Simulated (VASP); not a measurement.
# AgI: electron bands, by element

AgI (space group F4̄3m, No. 216); a = 6.473 Å. Computed with r²SCAN in VASP (4 × 4 × 4 k-points). The size of the dots shows how much of each state lies on each element, as shares of the weight projected on atoms.

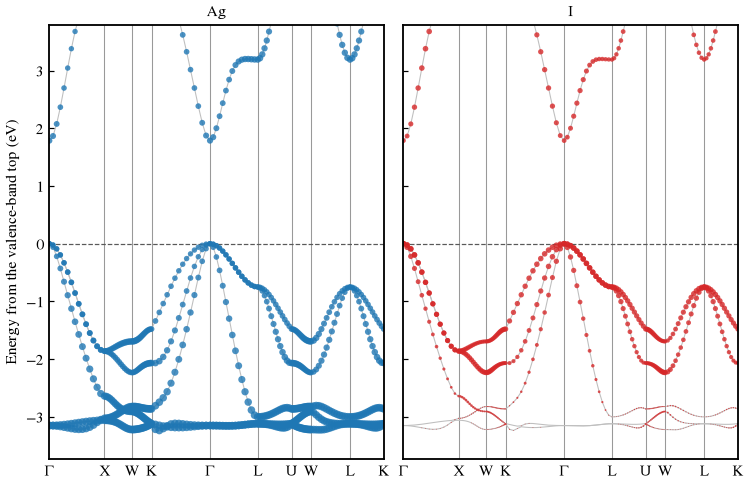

At the valence-band top, at Γ, 52 % of the weight lies on I and 48 % on Ag. At the conduction-band bottom, at Γ, 63 % of the weight lies on Ag and 37 % on I. Both band edges lie at Γ on this path. The smallest gap on the path, 1.79 eV, is a vertical one to within 0.01 eV. Spin–orbit coupling is left out; with I in the crystal it would split and shift some of these bands, gaps included.

Measured cost: 1.8 min on 4 MPI ranks of Intel Xeon Platinum 8488C (Sapphire Rapids), shared host (VASP, SCF and bands, r2SCAN, AgI, 2 atoms, k-mesh 4×4×4, cutoff 400 eV).
